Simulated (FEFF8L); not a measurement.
# CsCaF₃: extended fine structure at the Cs K edge

CsCaF₃, cubic, space group Pm3̄m (No. 221); a = 4.521 Å. The EXAFS of the Cs atoms was computed with FEFF from the structure: scattering paths within 6.5 Å, amplitude factor 1. Left: the oscillations, weighted by k². Right: the size of their Fourier transform over k from 3 to 14.5 1/Å. Ticks at the foot mark the neighbours' distances.

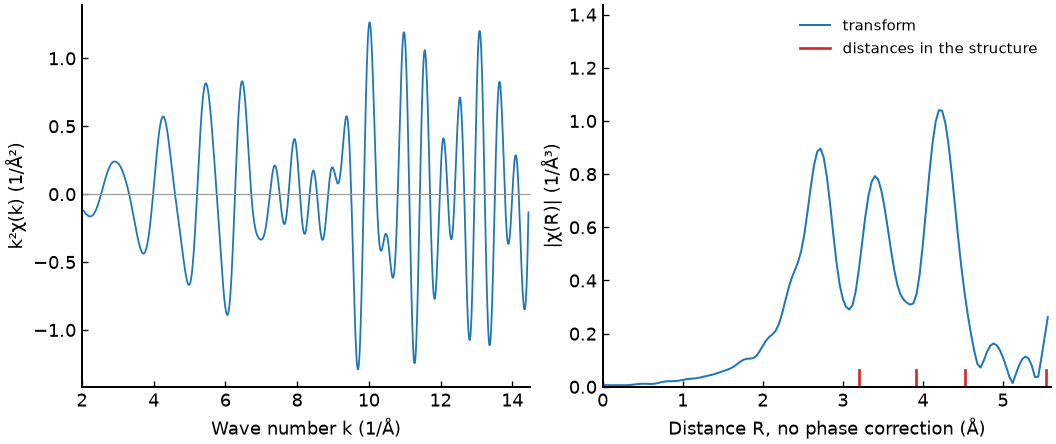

The transform's first clear peak stands at 2.71 Å, 0.49 Å short of the nearest shell (12 F at 3.20 Å): without a phase correction peaks appear at too small a distance. Farther out follow eight Ca at 3.91 Å, six Cs at 4.52 Å and 24 F at 5.54 Å. The highest peak lies at 4.22 Å. Thermal motion is put in for 77 K by a Debye model, whose Debye temperature of 420 K is assumed. As all pairs share one Debye temperature, stiff bonds come out too soft and soft ones too stiff. The cell comes from a calculation, not from diffraction.

Measured cost: 13 s on 1 thread of Arm Neoverse V2, shared host (FEFF8L, EXAFS paths, CsCaF3, core hole full).
